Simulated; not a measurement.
# GdTaO4 (P2/c): the equilibrium volume, part 2 of 3

At what volume is GdTaO4 (P2/c) free of pressure?

DFT PBE, scalar-relativistic, plane waves, PAW.

## Step 3: Relaxing cell and atoms (PBE, 4×4×4 mesh)

Input file input.yaml:

```yaml
crystal:
  lattice:
    - [5.18516906, 0.0, 0.0]
    - [0.0, 5.52429292, 0.0]
    - [-0.6260347, 0.0, 5.33720419]
  atoms:
    - { symbol: Gd, position: [0.5, 0.2349, 0.25], spin: 7.31 }
    - { symbol: Gd, position: [0.5, 0.7651, 0.75], spin: 7.31 }
    - { symbol: Ta, position: [0.0, 0.6914, 0.25] }
    - { symbol: Ta, position: [0.0, 0.3086, 0.75] }
    - { symbol: O, position: [0.2708, 0.5637, 0.4943] }
    - { symbol: O, position: [0.7292, 0.5637, 0.0057] }
    - { symbol: O, position: [0.7292, 0.4363, 0.5057] }
    - { symbol: O, position: [0.2708, 0.4363, 0.9943] }
    - { symbol: O, position: [0.2539, 0.9138, 0.1031] }
    - { symbol: O, position: [0.7461, 0.9138, 0.3969] }
    - { symbol: O, position: [0.7461, 0.0862, 0.8969] }
    - { symbol: O, position: [0.2539, 0.0862, 0.6031] }
basis:
  ecutwfc: 420
kpoints:
  mp_grid: { grid: [4, 4, 4] }
hamiltonian:
  xc: pbe
scf:
  occupations: { method: gaussian, width: 0.1 }
output:
  forces: true
  stress: true
  eigenvalues: true
  populations: true
  hubbard: { sites: [{ species: Gd, l: f }] }
magnetization:
  spin_polarized: true
relax:
  adjacent_minimum: "off"
  f_tol: 0.05
  max_steps: 80
  cell: { stress_tol: 0.5 }
```

On the command line:

```bash
dft run input.yaml --threads 8 --pin off --max-ram 14336MiB --backend cpu --events-out ev --progress --plain --runs-dir out
```

What it wrote:

```text
Warning: RAYON_NUM_THREADS=8 ignored (pool sized by the plan → 8); use --threads N
Gd: projections on atomic orbitals take those of the free atom [Kr 4d10] 4f7 5s2 5p6 5d1 6s2, of charge +0.00 (hamiltonian.pseudopotentials.projection_atoms); the dataset's partial waves leave at most 2.5e-4 of an orbital's norm unspanned inside its sphere
Engine: dft, aarch64-unknown-linux-gnu
Pseudopotentials: kind: paw
Pseudopotential: Gd, paw, valence charge 18, recommended cutoff 420 eV (normal), Gd.paw
Pseudopotential: Ta, paw, valence charge 13, recommended cutoff 420 eV (normal), Ta.paw
Pseudopotential: O, paw, valence charge 6, recommended cutoff 420 eV (normal), O.paw
Functional definition: PBE
  parameter kappa = 0.804
  parameter beta = 0.06672455060314922
  exchange = pbe_x(kappa = kappa, mu = beta*pi^2/3)
  correlation = pbe_c(beta = beta)
Crystal: 12 atoms, lattice volume = 152.881 Å³
Basis set: ecut = 420 eV, 2983 PW (Γ), exchange–correlation on 72×80×72 points (8 copies of the dense FFT grid, shifted against one another)
Bands: 75, of which v1, the nominal top of the filled ones, is band 55 counted from 1 (54 counted from 0)
Symmetry: 4 space group operations
Space group: P2/c (ITA 13), of the structure as read, at distance tolerance 5.3e-5 Å
Magnetic group: BNS 13.65 (UNI 72), of the structure as read, at distance tolerance 5.3e-5 Å
k-points: 30 of 64
Non-local potential: Gd, projectors of the file, l = 0: 3, l = 1: 2, l = 2: 2, l = 3: 3
Non-local potential: Ta, projectors of the file, l = 0: 3, l = 1: 2, l = 2: 2, l = 3: 1
Non-local potential: O, projectors of the file, l = 0: 2, l = 1: 2, l = 2: 1
PAW form: soft (Blöchl's): semilocal exchange-correlation on the pseudo side does not see the compensation charge
PAW one-centre angular grid: Gd, 590 points (default); XC on 64 Gauss nodes
PAW one-centre angular grid: Ta, 590 points (default); XC on 64 Gauss nodes
PAW one-centre angular grid: O, 110 points (default); XC on 64 Gauss nodes
Initial density: superposition of atomic densities (chi_scale 0.1, normalization cell, long waves kept (reshape's long-wave potential 0.01 eV rms))
Starting moments: Σ|m| = 14.62 μB on 2 of 12 sites
Initial wavefunctions: pseudopotential atomic-orbital guess
Functional: x = pbe(κ = 0.804, μ = 0.2195149727645171), c = pbe(β = 0.06672455060314922)
SCF iter   1: F=—  HF=-43086.273753 eV  |F-HF|=—  |Δ(HF+E_count)|=         —  Δρ=4.76e-2 (↑4.76e-2 ↓3.72e-2)  dr2=1.84e1  dr2_m=4.64e-1  M=14.000 μB ∫|m|=14.000 μB  β_m=0.30  ethr=3.10e-3  ⟨swp⟩=5.8  Hψ=17608  notcnv=0
Mixer restart at iter 1: flushing history
preconditioner: auto → Resta (q_TF=auto, 2.583 Å⁻¹)  ε∞=6.7  [insulator: Δε(μ)=0.679 eV  Ē_g=11.889 eV  σ=0.100 eV  W_gap=1.00  n_scr=42 (ndim 8)  ℏωp=28.5 eV  f_vac=0.000  D(μ)=0.00/eV (n_scr^D=0)  ε∞_Penn≈6.7]
spin=Collinear: Resta preconditioning applied to the charge; magnetization (m = ρ↑ − ρ↓) channel mixes plain (no charge-response kernel on spin).
SCF iter   2: F=—  HF=-43083.598368 eV  |F-HF|=—  |Δ(HF+E_count)|=    2.68e0  Δρ=3.01e-2 (↑3.01e-2 ↓2.72e-2)  dr2=7.15e0  dr2_m=2.47e-1  M=14.000 μB ∫|m|=14.000 μB  β_m=0.50  ethr=3.10e-3  ⟨swp⟩=2.9  Hψ=9088  notcnv=0  defer=448
SCF iter   3: F=—  HF=-43082.116188 eV  |F-HF|=—  |Δ(HF+E_count)|=    1.48e0  Δρ=1.09e-2 (↑1.06e-2 ↓1.09e-2)  dr2=5.97e-1  dr2_m=4.44e-2  M=14.000 μB ∫|m|=14.001 μB  β_m=0.55  ethr=3.10e-3  ⟨swp⟩=3.0  Hψ=8465  notcnv=0  defer=465
SCF iter   4: F=—  HF=-43082.175409 eV  |F-HF|=—  |Δ(HF+E_count)|=   5.92e-2  Δρ=6.58e-3 (↑3.90e-3 ↓6.58e-3)  dr2=1.49e-1  dr2_m=6.78e-3  M=14.000 μB ∫|m|=14.003 μB  β_m=0.72  ethr=5.43e-4  ⟨swp⟩=2.4  Hψ=9121  notcnv=0  defer=437
SCF iter   5: F=—  HF=-43082.293883 eV  |F-HF|=—  |Δ(HF+E_count)|=   1.18e-1  Δρ=3.74e-3 (↑2.91e-3 ↓3.74e-3)  dr2=5.55e-2  dr2_m=2.68e-3  M=14.000 μB ∫|m|=14.006 μB  β_m=0.86  ethr=1.36e-4  ⟨swp⟩=2.3  Hψ=7560  notcnv=0  defer=424
SCF iter   6: F=—  HF=-43082.324749 eV  |F-HF|=—  |Δ(HF+E_count)|=   3.09e-2  Δρ=1.61e-3 (↑1.59e-3 ↓1.61e-3)  dr2=1.60e-2  dr2_m=4.23e-4  M=14.000 μB ∫|m|=14.010 μB  β_m=0.79  ethr=5.04e-5  ⟨swp⟩=2.7  Hψ=8170  notcnv=0  defer=424
SCF iter   7: F=—  HF=-43082.326492 eV  |F-HF|=—  |Δ(HF+E_count)|=   1.74e-3  Δρ=5.72e-4 (↑5.72e-4 ↓5.71e-4)  dr2=2.14e-3  dr2_m=5.17e-6  M=14.000 μB ∫|m|=14.013 μB  β_m=0.71  ethr=1.46e-5  ⟨swp⟩=2.0  Hψ=6931  notcnv=0  defer=420
SCF iter   8: F=—  HF=-43082.326641 eV  |F-HF|=—  |Δ(HF+E_count)|=   1.49e-4  Δρ=1.88e-4 (↑1.74e-4 ↓1.88e-4)  dr2=3.36e-4  dr2_m=2.26e-6  M=14.000 μB ∫|m|=14.014 μB  β_m=0.85  ethr=1.95e-6  ⟨swp⟩=2.1  Hψ=6434  notcnv=0  defer=420
SCF iter   9: F=—  HF=-43082.327015 eV  |F-HF|=—  |Δ(HF+E_count)|=   3.74e-4  Δρ=7.13e-5 (↑6.79e-5 ↓7.13e-5)  dr2=5.33e-5  dr2_m=1.09e-7  M=14.000 μB ∫|m|=14.014 μB  β_m=0.93  ethr=3.05e-7  ⟨swp⟩=2.0  Hψ=6365  notcnv=0  defer=420
SCF iter  10: F=—  HF=-43082.327091 eV  |F-HF|=—  |Δ(HF+E_count)|=   7.61e-5  Δρ=1.58e-5 (↑1.58e-5 ↓1.50e-5)  dr2=2.12e-6  dr2_m=4.38e-8  M=14.000 μB ∫|m|=14.014 μB  β_m=0.96  ethr=4.84e-8  ⟨swp⟩=2.0  Hψ=6715  notcnv=0  defer=420
SCF iter  11: F=—  HF=-43082.327095 eV  |F-HF|=—  |Δ(HF+E_count)|=   3.46e-6  Δρ=5.12e-6 (↑4.31e-6 ↓5.12e-6)  dr2=1.10e-7  dr2_m=1.13e-8  M=14.000 μB ∫|m|=14.014 μB  β_m=0.98  ethr=1.92e-9  ⟨swp⟩=2.0  Hψ=7170  notcnv=0  defer=420
SCF iter  12: F=-43082.327095 eV  HF=-43082.327095 eV  |F-HF|=2.76e-8  |Δ(HF+E_count)|=   1.42e-7  Δρ=2.01e-6 (↑1.96e-6 ↓2.01e-6)  dr2=3.45e-8  dr2_m=9.10e-11  M=14.000 μB ∫|m|=14.014 μB  ethr=9.09e-11  ⟨swp⟩=11.6  Hψ=22026  notcnv=0
SCF 1 converged in 12 iterations: F = -43082.327095 eV  dr2 = 3.45e-8
relax step   1: F+E_penalty+E_count = -43082.32709489 eV  Δ(F+E_penalty+E_count) = +0.000e0 eV  max|allowed force component| = 5.530e0 eV/Å  Δτ_max = 0.0000 Å  P = +3.937 GPa  Ω = 152.881 Å³  (12 SCF iters, dr2 threshold 1.00e-7 eV, accepted)
[... from here on, the SCF cycles and remarks between the steps are left out ...]
relax step   2: F+E_penalty+E_count = -43086.50929009 eV  Δ(F+E_penalty+E_count) = -4.182e0 eV  max|allowed force component| = 1.687e0 eV/Å  Δτ_max = 0.1946 Å  P = +1.246 GPa  Ω = 156.024 Å³  energy of the carried Pulay correction = -1.214e-2 eV  (9 SCF iters, dr2 threshold 1.20e-6 eV, accepted)
relax step   3: F+E_penalty+E_count = -43086.96079505 eV  Δ(F+E_penalty+E_count) = -4.515e-1 eV  max|allowed force component| = 4.578e-1 eV/Å  Δτ_max = 0.0797 Å  P = +0.416 GPa  Ω = 154.394 Å³  energy of the carried Pulay correction = -5.872e-3 eV  (9 SCF iters, dr2 threshold 1.20e-6 eV, accepted)
relax step   4: F+E_penalty+E_count = -43087.12412338 eV  Δ(F+E_penalty+E_count) = -1.633e-1 eV  max|allowed force component| = 3.372e-1 eV/Å  Δτ_max = 0.0554 Å  P = +1.966 GPa  Ω = 152.471 Å³  energy of the carried Pulay correction = +1.603e-3 eV  (10 SCF iters, dr2 threshold 1.20e-6 eV, accepted)
relax step   5: F+E_penalty+E_count = -43087.18771231 eV  Δ(F+E_penalty+E_count) = -6.359e-2 eV  max|allowed force component| = 5.032e-1 eV/Å  Δτ_max = 0.1151 Å  P = -0.435 GPa  Ω = 154.042 Å³  energy of the carried Pulay correction = -4.512e-3 eV  (10 SCF iters, dr2 threshold 1.20e-6 eV, accepted)
relax step   6: F+E_penalty+E_count = -43087.23198712 eV  Δ(F+E_penalty+E_count) = -4.427e-2 eV  max|allowed force component| = 1.094e-1 eV/Å  Δτ_max = 0.0395 Å  P = +0.659 GPa  Ω = 154.147 Å³  energy of the carried Pulay correction = -4.920e-3 eV  (7 SCF iters, dr2 threshold 1.20e-6 eV, accepted)
relax step   7: F+E_penalty+E_count = -43087.23419189 eV  Δ(F+E_penalty+E_count) = -2.205e-3 eV  max|allowed force component| = 3.996e-2 eV/Å  Δτ_max = 0.0071 Å  P = -0.037 GPa  Ω = 154.336 Å³  energy of the carried Pulay correction = -5.648e-3 eV  (6 SCF iters, dr2 threshold 1.20e-6 eV, accepted)
relax step   8: F+E_penalty+E_count = -43087.36304807 eV  Δ(F+E_penalty+E_count) = -1.289e-1 eV  max|allowed force component| = 3.424e-2 eV/Å  Δτ_max = 0.0000 Å  P = +1.012 GPa  Ω = 154.336 Å³  stress off target by 2.78e0 GPa  SCF on the basis re-selected at this cell (its energy is not comparable with the rows above)  (7 SCF iters)
relax step   9: F+E_penalty+E_count = -43087.37733737 eV  Δ(F+E_penalty+E_count) = -1.429e-2 eV  max|allowed force component| = 8.649e-2 eV/Å  Δτ_max = 0.0134 Å  P = +0.089 GPa  Ω = 155.330 Å³  energy of the carried Pulay correction = -4.034e-3 eV  (6 SCF iters, dr2 threshold 1.20e-6 eV, accepted)
relax step  10: F+E_penalty+E_count = -43087.37881836 eV  Δ(F+E_penalty+E_count) = -1.481e-3 eV  max|allowed force component| = 5.325e-2 eV/Å  Δτ_max = 0.0094 Å  P = -0.160 GPa  Ω = 155.284 Å³  energy of the carried Pulay correction = -3.843e-3 eV  (6 SCF iters, dr2 threshold 6.47e-7 eV, accepted)
relax step  11: F+E_penalty+E_count = -43087.37889457 eV  Δ(F+E_penalty+E_count) = -7.621e-5 eV  max|allowed force component| = 2.256e-2 eV/Å  Δτ_max = 0.0106 Å  P = +0.026 GPa  Ω = 155.338 Å³  energy of the carried Pulay correction = -4.067e-3 eV  (7 SCF iters, dr2 threshold 1.77e-7 eV, accepted)
relax step  12: F+E_penalty+E_count = -43087.38380971 eV  Δ(F+E_penalty+E_count) = -4.915e-3 eV  max|allowed force component| = 2.273e-2 eV/Å  Δτ_max = 0.0000 Å  P = +0.046 GPa  Ω = 155.338 Å³  stress off target by 2.34e-1 GPa  SCF on the basis re-selected at this cell (its energy is not comparable with the rows above)  (5 SCF iters)
basis re-selected at this cell: Δ(F+E_penalty+E_count) = -4.915e-3 eV, ΔP = +0.020 GPa vs the last step (what re-selecting the basis moved, of the pressure what is left beyond the Pulay correction that the steps carried, after the strain that the cell walked since its last selection, with what the two solves' SCF thresholds leave and, on support functions, any second-order correction that the steps lacked; it is no measure of the basis error at this ecutwfc). This SCF's stress stands 2.34e-1 GPa from its target on what of the cell is left free (relax.cell.stress_tol is 5.00e-1 GPa) and its largest allowed force component is 2.27e-2 eV/Å (relax.f_tol is 5.00e-2 eV/Å): within both
SCF converged after 5 iterations
Magnetization: 14.0000 μB (62.0000 up, 48.0000 down)
Absolute magnetization: 14.0163 μB (∫|ρ↑−ρ↓|, with the PAW one-centre terms)
Spin contamination: 0.0132 ħ² per cell (⟨S²⟩ above its minimum at these occupations)
Per-site moments (μB) at R_I (Å): [(6.814879335019344, 0.95910483969169), (6.814879335019342, 0.95910483969169), (0.0022165523066374152, 0.7762854926172874), (0.002216552306637423, 0.7762854926172873), (0.002709145468806917, 0.8250927515784355), (0.0027091454688070713, 0.8250927515784355), (0.0027091454688069555, 0.8250927515784344), (0.0027091454688072465, 0.8250927515784358), (0.002774115183417899, 0.7762854926172874), (0.0027741151834183003, 0.7762854926172875), (0.002774115183418218, 0.7762854926172879), (0.002774115183417943, 0.7762854926172873)]
Free energy (F): -43087.383810 eV
Harris-Foulkes:  -43087.383810 eV  (|F-HF|=5.24e-10)
Internal energy: -43087.383810 eV  (E = F + TS)
E sigma→0 (E₀):  -43087.383810 eV
Fermi energy:    11.786670 eV
--- Per-component energies (eV) ---
  E_band       = -337.255528
  E_kinetic    = 2935.577382
  E_local      = -8020.572224  (includes V_loc(G=0)·N_el)
  E_nonlocal   = 989.737646
  E_hartree    = 3073.444919
  E_xc         = -1496.062519
  E_vxc        = -1669.876051  (∫ρ·V_xc dr)
  E_paw        = -30956.744166  (= ΣΔE_a)
  E_vpaw       = -719.033636  (= ΣTr[D̂ρ^β])
  E_aug_tail   = 0.019861  (compensation charges beyond the density's cutoff)
  E_ewald      = -9612.784707
  E_smearing   = -0.000000  (= −TS)
  E_closure    = -0.000000  (closes the sum)
  Σ components = -43087.383810   (vs F -43087.383810, Δ=0.00e0)
--- Forces (eV/Å), atoms counted from 1 ---
  atom   1  Gd    -0.00000000     0.00473810     0.00000000
  atom   2  Gd     0.00000000    -0.00473810    -0.00000000
  atom   3  Ta     0.00000000     0.02273106    -0.00000000
  atom   4  Ta    -0.00000000    -0.02273106     0.00000000
  atom   5  O      0.00413373     0.01019090    -0.00610730
  atom   6  O     -0.00413373     0.01019090     0.00610730
  atom   7  O     -0.00413373    -0.01019090     0.00610730
  atom   8  O      0.00413373    -0.01019090    -0.00610730
  atom   9  O      0.00178132     0.00435312    -0.00112714
  atom  10  O     -0.00178132     0.00435312     0.00112714
  atom  11  O     -0.00178132    -0.00435312     0.00112714
  atom  12  O      0.00178132    -0.00435312    -0.00112714
  max |Σ_I F_I| component: 1.73e-18 eV/Å
--- Stress (GPa, compression-positive) ---
        0.162184       0.000000       0.122096
        0.000000      -0.051379       0.000000
        0.122096       0.000000       0.027098
  P = ⅓ Tr σ = 0.0460 GPa (0.460 kbar)
--- Band table (eV; the first three rows and the last of 60) ---
  k-point 0 ↑: bands = ["-56.9701", "-56.9644", "-32.1855", "-32.1622", "-23.6656", "-23.6305", "-23.5812", "-23.5447", "-23.5164", "-23.4989", "-10.1219", "-10.0796", "-10.0530", "-9.7025", "-9.6248", "-9.5544", "-7.3226", "-6.2761", "-6.1665", "-6.0124", "-5.7045", "-5.4492", "-5.2015", "-5.1415", "5.3035", "5.4709", "5.7340", "5.8615", "6.0173", "6.1215", "7.2015", "7.2911", "7.3452", "7.5006", "7.6417", "7.8285", "7.8523", "8.0211", "8.0927", "8.1166", "8.1205", "8.1794", "8.2511", "8.2587", "8.2707", "8.3047", "8.3570", "8.4879", "8.5185", "8.5350", "8.6596", "8.6878", "8.8087", "8.8260", "8.8496", "9.1652", "9.5163", "9.6899", "9.8006", "10.0178", "10.1023", "10.1233", "14.5732", "14.5935", "14.8592", "15.1020", "15.2709", "15.5732", "15.6760", "16.4181", "16.8836", "16.8998", "17.2399", "17.6555", "17.7047"]
[... 3 lines left out ...]
--- Relaxed structure (10 steps of the walk, 10 accepted, 2 SCFs on fresh bases) ---
  F+E_penalty+E_count = -43087.38380971 eV   max|allowed force component| = 2.273e-2 eV/Å   (the final SCF, on the basis selected at the relaxed cell)
  cell:  # Å, volume = 155.3377 Å³
    - [5.1567475996014185, 0.0, 0.6010573257904642]
    - [0.0, 5.593948415131958, 0.0]
    - [-0.003922197833436503, 0.0, 5.384503215607462]
  atoms:
    - { symbol: Gd, position: [0.5, 0.23189058728936657, 0.25] }
    - { symbol: Gd, position: [0.5, 0.7681094127106335, 0.75] }
    - { symbol: Ta, position: [-2.710505431213761e-20, 0.688697574692455, 0.25] }
    - { symbol: Ta, position: [-2.179246366695864e-17, 0.31130242530754526, 0.7499999999999998] }
    - { symbol: O, position: [0.22752522666182845, 0.5658007249633643, 0.4971674471191672] }
    - { symbol: O, position: [0.7724747733381713, 0.5658007249633643, 0.0028325528808330197] }
    - { symbol: O, position: [0.7724747733381716, 0.4341992750366358, 0.5028325528808331] }
    - { symbol: O, position: [0.22752522666182848, 0.4341992750366358, 0.9971674471191674] }
    - { symbol: O, position: [0.2479895644148183, 0.9081195279017097, 0.10513349526853472] }
    - { symbol: O, position: [0.7520104355851818, 0.9081195279017097, 0.39486650473146534] }
    - { symbol: O, position: [0.752010435585182, 0.09188047209829038, 0.8948665047314657] }
    - { symbol: O, position: [0.24798956441481826, 0.09188047209829038, 0.6051334952685348] }
--- Löwdin populations: 12 sites ---
  site symbol       q [e]    m [muB]
     0     Gd     16.9391     6.9547
     1     Gd     16.9391     6.9547
     2     Ta     11.2844     0.0052
     3     Ta     11.2844     0.0052
     4      O      6.6892     0.0082
     5      O      6.6892     0.0082
     6      O      6.6892     0.0082
     7      O      6.6892     0.0082
     8      O      6.6100     0.0103
     9      O      6.6100     0.0103
    10      O      6.6100     0.0103
    11      O      6.6100     0.0103
  spilling = 0.003238 (of n_electrons = 110.000000)
--- Occupation matrices: 2 shells (Löwdin-built; ε = 2.00e-2, provisional) ---
  Gd0 f_4F: site group C2 (2)
  Gd0 f_4F up     Tr n = 6.9953  λ = 0.999 0.999 0.999 0.999 1.000 1.000 1.000  [7× z3 0.14 B(0.57)]
  Gd0 f_4F dn     Tr n = 0.1198  λ = 0.009 0.010 0.013 0.014 0.018 0.023 0.033  [7× z3 0.14 B(0.57)]
  Gd1 f_4F: site group C2 (2)
  Gd1 f_4F up     Tr n = 6.9953  λ = 0.999 0.999 0.999 0.999 1.000 1.000 1.000  [7× z3 0.14 B(0.57)]
  Gd1 f_4F dn     Tr n = 0.1198  λ = 0.009 0.010 0.013 0.014 0.018 0.023 0.033  [7× z3 0.14 B(0.57)]
  Tr n, λ and their labels are of the run-group-symmetrised matrices; stabiliser: 4 of 8 elements of G0×{1,Θ} (closed), max defect 4.5e-15 at τ = 4.2e-3
```

Run time: 2.1 min. Hardware: 8 threads of Arm Neoverse V1, shared host; peak memory 1.2 GiB.

The steps of the relaxation:

```csv
step,energy from step 1 (meV/atom),largest force component (eV/Å),pressure (GPa),volume (Å³/atom)
1,0.0,5.530,3.94,12.740
2,-348.5,1.687,1.25,13.002
3,-386.1,0.458,0.42,12.866
4,-399.8,0.337,1.97,12.706
5,-405.1,0.503,-0.44,12.837
6,-408.7,0.109,0.66,12.846
7,-408.9,0.040,-0.04,12.861
8,-419.7,0.034,1.01,12.861
9,-420.9,0.086,0.09,12.944
10,-421.0,0.053,-0.16,12.940
11,-421.0,0.023,0.03,12.945
12,-421.4,0.023,0.05,12.945
```

Step 1 is the start. Step 8 repeats a cell on a basis chosen anew, so the energy can jump there without a move. Step 12 repeats the geometry before it on a plane-wave basis chosen anew for the final cell, which shifts the energy by -0.4 meV/atom.

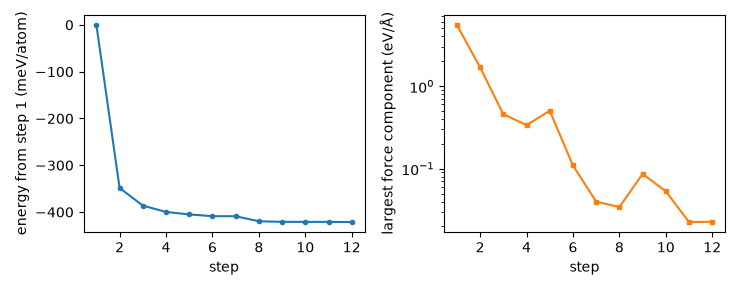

Energy and largest force along the relaxation.

In short: volume 12.945 Å³/atom, pressure 0.05 GPa, gap on the mesh 3.33 eV, spin moments in the atoms' spheres Gd 6.81 μB.

(Part 2 of 3 ends here.)
